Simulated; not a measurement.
## GaN (F-43m): Sb_N, q = 0

Aim: the structure, spin and electronic states of Sb_N in GaN (F-43m) with charge 0. The model is a cell of 54 host atoms with 1 N taken out and 1 Sb put in.

Main program and level: unnamed code; plane-wave PAW DFT, r2SCAN; relaxation and single points of a defect supercell.

## 1. Starting point

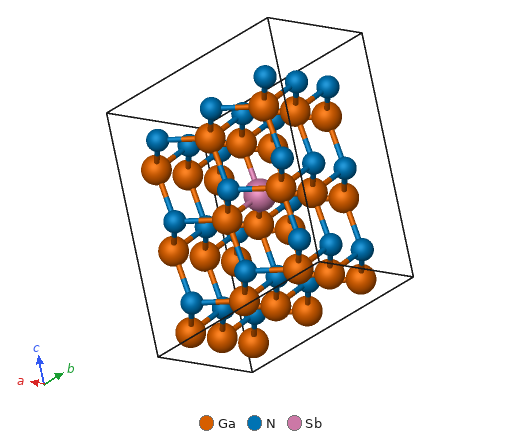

Start, viewed slightly off an axis; gallium orange, nitrogen blue, antimony pink.

The cell holds 54 atoms: 27 Ga, 26 N and 1 Sb. Cell: a = 9.542 Å, b = 9.542 Å, c = 9.542 Å, α = 60.0°, β = 60.0°, γ = 60.0°. It derives from GaN (space group F-43m). Nearest the centre at fractional (0.417, 0.417, 0.417): Sb28 at 0.00 Å, Ga29 at 1.95 Å, Ga45 at 1.95 Å, Ga33 at 1.95 Å, Ga27 at 1.95 Å, N46 at 3.18 Å, N34 at 3.18 Å, N16 at 3.18 Å.

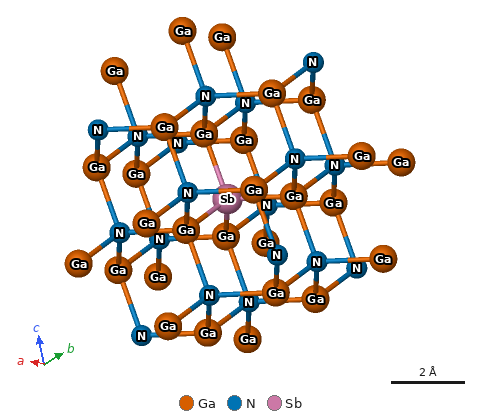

The atoms within 5 Å of the centre.

As a file:

```xyz
54
Lattice="0.0000 6.7473 6.7473 6.7473 0.0000 6.7473 6.7473 6.7473 0.0000" Properties=species:S:1:pos:R:3 pbc="T T T"
Ga    0.0000    0.0000    0.0000
N     1.1245    1.1245    1.1245
Ga    2.2491    2.2491    0.0000
N     3.3736    3.3736    1.1245
Ga    4.4982    4.4982    0.0000
N     5.6227    5.6227    1.1245
Ga    2.2491    0.0000    2.2491
N     3.3736    1.1245    3.3736
Ga    4.4982    2.2491    2.2491
N     5.6227    3.3736    3.3736
Ga    6.7473    4.4982    2.2491
N     7.8718    5.6227    3.3736
Ga    4.4982    0.0000    4.4982
N     5.6227    1.1245    5.6227
Ga    6.7473    2.2491    4.4982
N     7.8718    3.3736    5.6227
Ga    8.9964    4.4982    4.4982
N    10.1209    5.6227    5.6227
Ga    0.0000    2.2491    2.2491
N     1.1245    3.3736    3.3736
Ga    2.2491    4.4982    2.2491
N     3.3736    5.6227    3.3736
Ga    4.4982    6.7473    2.2491
N     5.6227    7.8718    3.3736
Ga    2.2491    2.2491    4.4982
N     3.3736    3.3736    5.6227
Ga    4.4982    4.4982    4.4982
Sb    5.6227    5.6227    5.6227
Ga    6.7473    6.7473    4.4982
N     7.8718    7.8718    5.6227
Ga    4.4982    2.2491    6.7473
N     5.6227    3.3736    7.8718
Ga    6.7473    4.4982    6.7473
N     7.8718    5.6227    7.8718
Ga    8.9964    6.7473    6.7473
N    10.1209    7.8718    7.8718
Ga    0.0000    4.4982    4.4982
N     1.1245    5.6227    5.6227
Ga    2.2491    6.7473    4.4982
N     3.3736    7.8718    5.6227
Ga    4.4982    8.9964    4.4982
N     5.6227   10.1209    5.6227
Ga    2.2491    4.4982    6.7473
N     3.3736    5.6227    7.8718
Ga    4.4982    6.7473    6.7473
N     5.6227    7.8718    7.8718
Ga    6.7473    8.9964    6.7473
N     7.8718   10.1209    7.8718
Ga    4.4982    4.4982    8.9964
N     5.6227    5.6227   10.1209
Ga    6.7473    6.7473    8.9964
N     7.8718    7.8718   10.1209
Ga    8.9964    8.9964    8.9964
N    10.1209   10.1209   10.1209
```

Known beforehand: the electronic dielectric constant, 6.00, and the static one, 10.56, computed on the host (DFPT, PBEsol, on the r2SCAN cell), and a cell off the functional's own equilibrium shifts the ionic part.

The cell's shortest repeat is 9.5 Å.

## 2. Relaxation, r2SCAN

Random displacements of about 0.05 Å break the site symmetry at the start, so that the relaxation can reach a distorted minimum if there is one. Forces are taken on a 2×2×2 shifted mesh.

Input file q0.relax/input.yaml:

```yaml
crystal:
  lattice:
    - [0.0, 6.74729083, 6.74729083]
    - [6.74729083, 0.0, 6.74729083]
    - [6.74729083, 6.74729083, 0.0]
  atoms:
    - { symbol: Ga, position: [0.0, 0.0, 0.0] }
    - { symbol: "N", position: [0.08333333, 0.08333333, 0.08333333] }
    - { symbol: Ga, position: [0.0, 0.0, 0.33333333] }
    - { symbol: "N", position: [0.08333333, 0.08333333, 0.41666667] }
    - { symbol: Ga, position: [0.0, 0.0, 0.66666667] }
    - { symbol: "N", position: [0.08333333, 0.08333333, 0.75] }
    - { symbol: Ga, position: [0.0, 0.33333333, 0.0] }
    - { symbol: "N", position: [0.08333333, 0.41666667, 0.08333333] }
    - { symbol: Ga, position: [0.0, 0.33333333, 0.33333333] }
    - { symbol: "N", position: [0.08333333, 0.41666667, 0.41666667] }
    - { symbol: Ga, position: [0.0, 0.33333333, 0.66666667] }
    - { symbol: "N", position: [0.08333333, 0.41666667, 0.75] }
    - { symbol: Ga, position: [0.0, 0.66666667, 0.0] }
    - { symbol: "N", position: [0.08333333, 0.75, 0.08333333] }
    - { symbol: Ga, position: [0.0, 0.66666667, 0.33333333] }
    - { symbol: "N", position: [0.08333333, 0.75, 0.41666667] }
    - { symbol: Ga, position: [0.0, 0.66666667, 0.66666667] }
    - { symbol: "N", position: [0.08333333, 0.75, 0.75] }
    - { symbol: Ga, position: [0.33333333, 0.0, 0.0] }
    - { symbol: "N", position: [0.41666667, 0.08333333, 0.08333333] }
    - { symbol: Ga, position: [0.33333333, 0.0, 0.33333333] }
    - { symbol: "N", position: [0.41666667, 0.08333333, 0.41666667] }
    - { symbol: Ga, position: [0.33333333, 0.0, 0.66666667] }
    - { symbol: "N", position: [0.41666667, 0.08333333, 0.75] }
    - { symbol: Ga, position: [0.33333333, 0.33333333, 0.0] }
    - { symbol: "N", position: [0.41666667, 0.41666667, 0.08333333] }
    - { symbol: Ga, position: [0.33333333, 0.33333333, 0.33333333] }
    - { symbol: Sb, position: [0.41666667, 0.41666667, 0.41666667] }
    - { symbol: Ga, position: [0.33333333, 0.33333333, 0.66666667] }
    - { symbol: "N", position: [0.41666667, 0.41666667, 0.75] }
    - { symbol: Ga, position: [0.33333333, 0.66666667, 0.0] }
    - { symbol: "N", position: [0.41666667, 0.75, 0.08333333] }
    - { symbol: Ga, position: [0.33333333, 0.66666667, 0.33333333] }
    - { symbol: "N", position: [0.41666667, 0.75, 0.41666667] }
    - { symbol: Ga, position: [0.33333333, 0.66666667, 0.66666667] }
    - { symbol: "N", position: [0.41666667, 0.75, 0.75] }
    - { symbol: Ga, position: [0.66666667, 0.0, 0.0] }
    - { symbol: "N", position: [0.75, 0.08333333, 0.08333333] }
    - { symbol: Ga, position: [0.66666667, 0.0, 0.33333333] }
    - { symbol: "N", position: [0.75, 0.08333333, 0.41666667] }
    - { symbol: Ga, position: [0.66666667, 0.0, 0.66666667] }
    - { symbol: "N", position: [0.75, 0.08333333, 0.75] }
    - { symbol: Ga, position: [0.66666667, 0.33333333, 0.0] }
    - { symbol: "N", position: [0.75, 0.41666667, 0.08333333] }
    - { symbol: Ga, position: [0.66666667, 0.33333333, 0.33333333] }
    - { symbol: "N", position: [0.75, 0.41666667, 0.41666667] }
    - { symbol: Ga, position: [0.66666667, 0.33333333, 0.66666667] }
    - { symbol: "N", position: [0.75, 0.41666667, 0.75] }
    - { symbol: Ga, position: [0.66666667, 0.66666667, 0.0] }
    - { symbol: "N", position: [0.75, 0.75, 0.08333333] }
    - { symbol: Ga, position: [0.66666667, 0.66666667, 0.33333333] }
    - { symbol: "N", position: [0.75, 0.75, 0.41666667] }
    - { symbol: Ga, position: [0.66666667, 0.66666667, 0.66666667] }
    - { symbol: "N", position: [0.75, 0.75, 0.75] }
  host:
    repeats: [3, 3, 3]
    atoms:
      - { symbol: Ga, position: [0.0, 0.0, 0.0] }
      - { symbol: "N", position: [0.25, 0.25, 0.25] }
basis:
  ecutwfc: 500
  xc_grid: 2
hamiltonian:
  xc: r2scan
  pseudopotentials: { kind: paw, paw: { folder: soft_1 } }
kpoints:
  mp_grid: { grid: [2, 2, 2], shift: [0.5, 0.5, 0.5] }
scf:
  occupations: { method: fixed }
  max_iter: 60
output:
  forces: true
  charged_corrections:
    epsilon: 6.0
    static_epsilon: 10.56
    defect_position: [0.416667, 0.416667, 0.416667]
relax:
  f_tol: 0.02
  max_steps: 80
  random_displacement: { amplitude: 0.05, seed: 7314 }
checkpoint:
  write: "../q0.relax.run"
  compress: false
  write_wavefunctions: true
  write_every: 100000
```

Started as:

```bash
dft run input.yaml --threads 4 --pin off --max-ram 15073MiB --backend cpu --events-out ev --progress --plain --runs-dir out
```

Numbers of over 12 decimals in the logs are rounded to 6 here.

What it wrote:

```text
[... repeated set-up lines and file paths are left out, and long positions are rounded to six places ...]
Engine: dft, aarch64-unknown-linux-gnu
Pseudopotentials: kind: paw
Pseudopotential: Ga, paw, valence charge 13, recommended cutoff 500 eV (meta_gga), soft_1/Ga.paw
Pseudopotential: N, paw, valence charge 5, recommended cutoff 500 eV (meta_gga), soft_1/N.paw
Pseudopotential: Sb, paw, valence charge 15, recommended cutoff 500 eV (meta_gga), soft_1/Sb.paw
Functional definition: r2SCAN
  parameter k0 = 0.174
  parameter k1 = 0.065
  parameter a1 = 4.9479
  exchange = r2scan_x(k0 = k0, k1 = k1, a1 = a1)
  correlation = r2scan_c
Crystal: 54 atoms, lattice volume = 614.353 Å³
Basis set: ecut = 500 eV, 15593 PW (Γ), exchange–correlation on 144×144×144 points (8 copies of the dense FFT grid, shifted against one another)
Bands: 302, of which v1, the nominal top of the filled ones, is band 248 counted from 1 (247 counted from 0)
Symmetry: 1 space group operations
k-points: 4 of 8 (time reversal used)
Non-local potential: Ga, projectors of the file, l = 0: 2, l = 1: 2, l = 2: 3, l = 3: 1
Non-local potential: N, projectors of the file, l = 0: 2, l = 1: 2, l = 2: 1
Non-local potential: Sb, projectors of the file, l = 0: 2, l = 1: 2, l = 2: 2, l = 3: 1
PAW form: soft (Blöchl's): semilocal exchange-correlation on the pseudo side does not see the compensation charge
PAW frozen core: Ga, regenerated for the run's functional (the file was generated under x = pbe(κ = 0.804, μ = 0.219515), c = pbe(β = 0.066725))
PAW frozen core: N, regenerated for the run's functional (the file was generated under x = pbe(κ = 0.804, μ = 0.219515), c = pbe(β = 0.066725))
PAW frozen core: Sb, regenerated for the run's functional (the file was generated under x = pbe(κ = 0.804, μ = 0.219515), c = pbe(β = 0.066725))
PAW one-centre angular grid: Ga, 590 points (default); XC on 160 Gauss nodes
PAW one-centre angular grid: N, 302 points (default); XC on 160 Gauss nodes
PAW one-centre angular grid: Sb, 590 points (default); XC on 160 Gauss nodes
Initial density: superposition of atomic densities (chi_scale 0.1, normalization cell, long waves kept (reshape's long-wave potential 0.29 eV rms))
Initial wavefunctions: pseudopotential atomic-orbital guess
Functional: x = r2scan, c = r2scan; τ floored in thin density (d = 2e-4 eV/Å³)
SCF iter   1: F=—  HF=-118869.928732 eV  |F-HF|=—  |Δ(HF+E_count)|=         —  Δρ=1.12e-1  dr2=6.57e1  dr2_τ=7.41e0  ethr=3.10e-3  ⟨swp⟩=5.0  Hψ=4173  notcnv=0  defer=206
preconditioner: auto → Resta (q_TF=auto, 2.633 Å⁻¹)  ε∞=4.3  [insulator: Δε(μ)=3.390 eV  Ē_g=18.292 eV  n_scr=168 (ndim 8)  ℏωp=33.4 eV  f_vac=0.000  ε∞_Penn≈4.3]
SCF iter   2: F=—  HF=-118857.124219 eV  |F-HF|=—  |Δ(HF+E_count)|=    1.28e1  Δρ=5.08e-2  dr2=1.06e1  dr2_τ=9.06e-1  ethr=3.10e-3  ⟨swp⟩=3.0  Hψ=2320  notcnv=0  defer=207
SCF iter   3: F=—  HF=-118857.784228 eV  |F-HF|=—  |Δ(HF+E_count)|=   6.60e-1  Δρ=1.71e-2  dr2=1.61e0  dr2_τ=1.17e-1  ethr=2.13e-3  ⟨swp⟩=3.0  Hψ=1360  notcnv=0  defer=207
SCF iter   4: F=—  HF=-118857.669438 eV  |F-HF|=—  |Δ(HF+E_count)|=   1.15e-1  Δρ=3.68e-3  dr2=5.90e-2  dr2_τ=2.94e-3  ethr=3.24e-4  ⟨swp⟩=2.2  Hψ=2244  notcnv=0  defer=206
SCF iter   5: F=—  HF=-118857.713339 eV  |F-HF|=—  |Δ(HF+E_count)|=   4.39e-2  Δρ=2.32e-3  dr2=2.00e-2  dr2_τ=7.50e-4  ethr=1.19e-5  ⟨swp⟩=3.0  Hψ=2018  notcnv=0  defer=208
SCF iter   6: F=—  HF=-118857.695892 eV  |F-HF|=—  |Δ(HF+E_count)|=   1.74e-2  Δρ=4.18e-4  dr2=1.09e-3  dr2_τ=4.26e-5  ethr=4.03e-6  ⟨swp⟩=2.0  Hψ=2012  notcnv=0  defer=208
SCF iter   7: F=—  HF=-118857.696029 eV  |F-HF|=—  |Δ(HF+E_count)|=   1.36e-4  Δρ=1.58e-4  dr2=1.15e-4  dr2_τ=1.49e-5  ethr=2.20e-7  ⟨swp⟩=2.0  Hψ=2204  notcnv=0  defer=207
SCF iter   8: F=—  HF=-118857.696065 eV  |F-HF|=—  |Δ(HF+E_count)|=   3.66e-5  Δρ=5.77e-5  dr2=1.72e-5  dr2_τ=2.37e-6  ethr=2.32e-8  ⟨swp⟩=2.0  Hψ=2004  notcnv=0  defer=208
SCF iter   9: F=-118857.696065 eV  HF=-118857.696066 eV  |F-HF|=1.29e-6  |Δ(HF+E_count)|=   1.27e-6  Δρ=2.40e-5  dr2=2.73e-6  dr2_τ=1.13e-7  ethr=2.02e-9  ⟨swp⟩=5.0  Hψ=4230  notcnv=0
SCF 1 converged in 9 iterations: F = -118857.696065 eV  dr2 = 2.73e-6
  greatest PAW one-centre occupation: 0.996 electrons in one spin orbital (limit 2), on the Ga atom at site 44 (counted from 0), in its partial waves of l = 2
relax step   1: F+E_penalty+E_count = -118857.69606516 eV  Δ(F+E_penalty+E_count) = +0.000e0 eV  max|allowed force component| = 1.030e1 eV/Å  Δτ_max = 0.0000 Å  (9 SCF iters, dr2 threshold 1.00e-5 eV, accepted)
[... the SCF cycles and remarks between the steps are left out from here to the last step ...]
relax step   2: F+E_penalty+E_count = -118866.26171919 eV  Δ(F+E_penalty+E_count) = -8.566e0 eV  max|allowed force component| = 3.861e0 eV/Å  Δτ_max = 0.1965 Å  (7 SCF iters, dr2 threshold 1.00e-4 eV, accepted)
relax step   3: F+E_penalty+E_count = -118869.04923515 eV  Δ(F+E_penalty+E_count) = -2.788e0 eV  max|allowed force component| = 3.944e-1 eV/Å  Δτ_max = 0.2000 Å  (7 SCF iters, dr2 threshold 1.00e-4 eV, accepted)
relax step   4: F+E_penalty+E_count = -118869.11799716 eV  Δ(F+E_penalty+E_count) = -6.876e-2 eV  max|allowed force component| = 6.754e-2 eV/Å  Δτ_max = 0.0301 Å  (6 SCF iters, dr2 threshold 9.72e-6 eV, accepted)
SCF iter   1: F=—  HF=-118869.119296 eV  |F-HF|=—  |Δ(HF+E_count)|=         —  Δρ=4.17e-4  dr2=5.00e-4  dr2_τ=1.63e-3  ethr=8.85e-7  ⟨swp⟩=4.0  Hψ=2756  notcnv=0  defer=208
SCF iter   2: F=—  HF=-118869.119750 eV  |F-HF|=—  |Δ(HF+E_count)|=   4.55e-4  Δρ=2.14e-4  dr2=1.11e-4  dr2_τ=1.84e-6  ethr=1.01e-7  ⟨swp⟩=2.0  Hψ=2298  notcnv=0  defer=208
SCF iter   3: F=—  HF=-118869.119747 eV  |F-HF|=—  |Δ(HF+E_count)|=   3.14e-6  Δρ=4.26e-5  dr2=1.07e-5  dr2_τ=1.34e-6  ethr=2.25e-8  ⟨swp⟩=2.0  Hψ=1975  notcnv=0  defer=196
SCF iter   4: F=—  HF=-118869.119708 eV  |F-HF|=—  |Δ(HF+E_count)|=   3.92e-5  Δρ=1.29e-5  dr2=9.83e-7  dr2_τ=1.10e-7  ethr=2.16e-9  ⟨swp⟩=2.0  Hψ=1984  notcnv=0  defer=196
SCF iter   5: F=—  HF=-118869.119708 eV  |F-HF|=—  |Δ(HF+E_count)|=   4.22e-7  Δρ=6.41e-6  dr2=2.66e-7  dr2_τ=1.10e-8  ethr=1.98e-10  ⟨swp⟩=2.0  Hψ=1973  notcnv=0  defer=196
SCF iter   6: F=-118869.119708 eV  HF=-118869.119709 eV  |F-HF|=3.53e-8  |Δ(HF+E_count)|=   1.98e-8  Δρ=2.47e-6  dr2=4.08e-8  dr2_τ=3.35e-9  ethr=2.02e-11  ⟨swp⟩=4.0  Hψ=4180  notcnv=0
SCF 5 converged in 6 iterations: F = -118869.119708 eV  dr2 = 4.08e-8
relax step   5: F+E_penalty+E_count = -118869.11970847 eV  Δ(F+E_penalty+E_count) = -1.711e-3 eV  max|allowed force component| = 1.088e-2 eV/Å  Δτ_max = 0.0033 Å  (6 SCF iters, accepted)
NSCF: frozen V_eff on 4 k-points
the band table was solved once a step of the walk had ended and its energy, with any forces and stress, was formed, with the checks that follow a solve (4778 applications of the Hamiltonian). They found nothing against the state; [...]
iter 1 solved again at ethr=8.24e-12 eV; its pass at ethr=3.10e-3 eV (dr2=4.09e-8 eV) is discarded
SCF iter   1: F=—  HF=-118869.119709 eV  |F-HF|=—  |Δ(HF+E_count)|=         —  Δρ=2.47e-6  dr2=4.08e-8  dr2_τ=3.34e-9  ethr=8.24e-12  ⟨swp⟩=1.0  Hψ=3364  notcnv=0
SCF iter   2: F=-118869.119708 eV  HF=-118869.119708 eV  |F-HF|=4.80e-10  |Δ(HF+E_count)|=   9.02e-9  Δρ=1.22e-6  dr2=1.26e-8  dr2_τ=3.54e-10  ethr=8.22e-12  ⟨swp⟩=4.0  Hψ=3679  notcnv=0
SCF 6 converged in 2 iterations: F = -118869.119708 eV  dr2 = 1.26e-8
NSCF: frozen V_eff on 4 k-points
the band table was solved once a step of the walk had ended and its energy, with any forces and stress, was formed, with the checks that follow a solve (3617 applications of the Hamiltonian). They found nothing against the state; [...]
SCF converged after 2 iterations
Free energy (F): -118869.119708 eV
Harris-Foulkes:  -118869.119708 eV  (|F-HF|=4.80e-10)
Internal energy: -118869.119708 eV  (E = F + TS)
E sigma→0 (E₀):  -118869.119708 eV
Fermi energy:    11.038871 eV
--- Per-component energies (eV) ---
  E_band       = -347.333080
  E_kinetic    = 6567.297520
  E_local      = -38921.578697  (includes V_loc(G=0)·N_el)
  E_nonlocal   = -1073.843075
  E_hartree    = 24619.208440
  E_xc         = -3175.027845
  E_vxc        = -3813.844420  (∫ρ·V_xc dr)
  E_paw        = -62253.746271  (= ΣΔE_a)
  E_vpaw       = -12551.704124  (= ΣTr[D̂ρ^β])
  E_aug_tail   = 0.000643  (compensation charges beyond the density's cutoff)
  E_vtau       = 207.923123  (kinetic-family band-sum trace: ∫τ·v_τ [+ j·A + Jᵃ·Aᵃ] dr)
  E_ewald      = -44613.535031
  E_core_change = -17.895392  (= ΣΔE_core)
  E_smearing   = -0.000000  (= −TS)
  E_closure    = 0.000000  (closes the sum)
  Σ components = -118869.119708   (vs F -118869.119708, Δ=0.00e0)
--- Forces (eV/Å), atoms counted from 1 ---
  atom   1  Ga     0.00261961    -0.00308811     0.00771255
  atom   2  N      0.00243426    -0.00226682    -0.00070863
  [... 9 atoms left out ...]
  atom  12  N      0.00045195    -0.00179772     0.00304835
  [... 3 atoms left out ...]
  atom  16  N      0.00290928    -0.00215313     0.00205399
  [... 10 atoms left out ...]
  atom  27  Ga     0.00546598    -0.00145663     0.01089807
  atom  28  Sb     0.00313981     0.00405252     0.00047547
  atom  29  Ga    -0.00552215    -0.00821948    -0.00123342
  atom  30  N      0.00267160     0.00539919     0.00099251
  [... 2 atoms left out ...]
  atom  33  Ga    -0.00750590     0.00961751    -0.00506316
  atom  34  N      0.00011754    -0.00192469     0.00047770
  [... 10 atoms left out ...]
  atom  45  Ga     0.00177327    -0.00985933    -0.00726417
  atom  46  N     -0.00008078     0.00474241    -0.00050308
  [... 8 atoms left out ...]
  max |Σ_I F_I| component: 5.54e-3 eV/Å
--- Band table (eV) ---
  k-point 0: bands = ["-16.9742", "-16.9723", "-16.9722", "-16.8910", [... 294 left out ...] "19.5088", "19.5102", "19.8307", "20.3749"]
  k-point 1: bands = ["-16.9742", "-16.9723", "-16.9722", "-16.8910", [... 294 left out ...] "19.1801", "19.3505", "19.5229", "19.7786"]
  [... further k-points left out ...]
--- Relaxed structure (5 steps of the walk, 5 accepted, 0 SCFs on fresh bases) ---
  F+E_penalty+E_count = -118869.11970847 eV   max|allowed force component| = 1.088e-2 eV/Å
  atoms:
    - { symbol: Ga, position: [-0.000362, 0.000199, -0.000741] }
    - { symbol: N, position: [0.083115, 0.083780, 0.082735] }
    [... 9 atoms left out ...]
    - { symbol: N, position: [0.073555, 0.417838, 0.757007] }
    [... 3 atoms left out ...]
    - { symbol: N, position: [0.073443, 0.758127, 0.416807] }
    [... 10 atoms left out ...]
    - { symbol: Ga, position: [0.317113, 0.317618, 0.316701] }
    - { symbol: Sb, position: [0.416359, 0.417160, 0.415768] }
    - { symbol: Ga, position: [0.317147, 0.317781, 0.713616] }
    - { symbol: N, position: [0.417232, 0.417871, 0.756976] }
    [... 2 atoms left out ...]
    - { symbol: Ga, position: [0.316951, 0.715001, 0.316533] }
    - { symbol: N, position: [0.417212, 0.758049, 0.416791] }
    [... 10 atoms left out ...]
    - { symbol: Ga, position: [0.714201, 0.317726, 0.316635] }
    - { symbol: N, position: [0.757434, 0.417848, 0.416812] }
    [... 8 atoms left out ...]
```

The job ended after 5.7 min (4 threads of Arm Neoverse V1, shared host; peak memory 5.4 GiB; 23 min of CPU time).

Step by step:

```csv
step,energy less that of the first step (eV),largest force component (eV/Å)
1,0.0000,10.3004
2,-8.5657,3.8610
3,-11.3532,0.3944
4,-11.4219,0.0675
5,-11.4236,0.0109
```

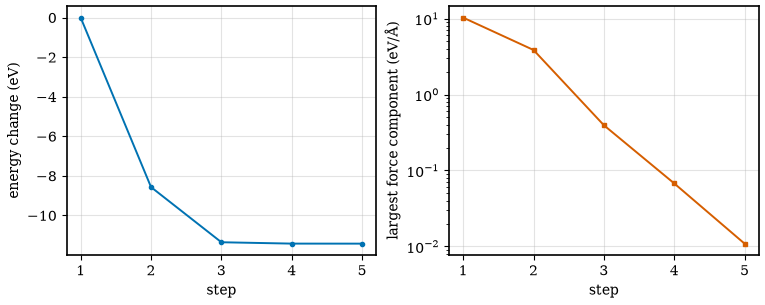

Energy and largest force along the relaxation.

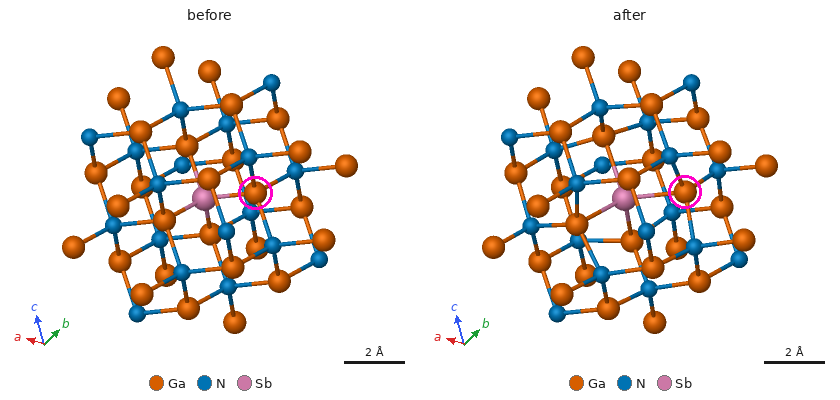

Before and after: the atoms that start within 5 Å of the centre. Ga33, which moves most, is ringed if it is among them.

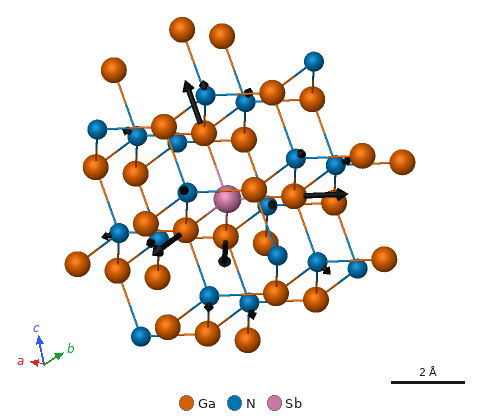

Displacements in the relaxation from the typed sites near the centre, exaggerated, the mean shift taken out; the longest in the cell stands for 0.37 Å.

The atoms that moved most (Å, from the sites as typed, ahead of the random displacement, the mean shift of all atoms taken out):

```csv
atom,dx,dy,dz,length
Ga33,0.216,-0.217,0.216,0.374
Ga45,-0.215,0.215,0.215,0.373
Ga27,-0.215,-0.214,-0.216,0.373
Ga29,0.215,0.215,-0.214,0.372
N32,-0.012,-0.059,0.059,0.084
N16,0.059,-0.059,-0.012,0.084
N44,-0.058,-0.012,0.058,0.083
N46,0.012,0.058,0.058,0.083
```

The largest force component ends at 0.0109 eV/Å, within the tolerance of 0.02 eV/Å. The energy fell by 11.42 eV, counted from the randomly displaced start.

Neighbours of Sb28 at the end:

```csv
atom,distance (Å)
Ga33,2.321
Ga45,2.321
Ga29,2.321
Ga27,2.321
N34,3.262
N26,3.262
N44,3.263
N32,3.263
N10,3.263
N46,3.263
N16,3.263
N30,3.263
N40,3.263
N12,3.264
N22,3.264
N24,3.264
```

(Continued in part 2 of 2.)

[Logs are printed without paths, hosts, clocks, repeated set-up lines and the standing remarks that a program may print on its own settings, such as how far it seeks lower states.]

[Hosts, paths, dates, database ids (printed as entryN), source tags and the programs' standing remarks are cut or masked in the printed files.]

[A defect's name tells the site on which it was built; relaxed atoms can leave that site.]

[For some hosts the program warned that the k-mesh of the response run may be too coarse for force constants and the static dielectric constant; such warnings are not shown here.]
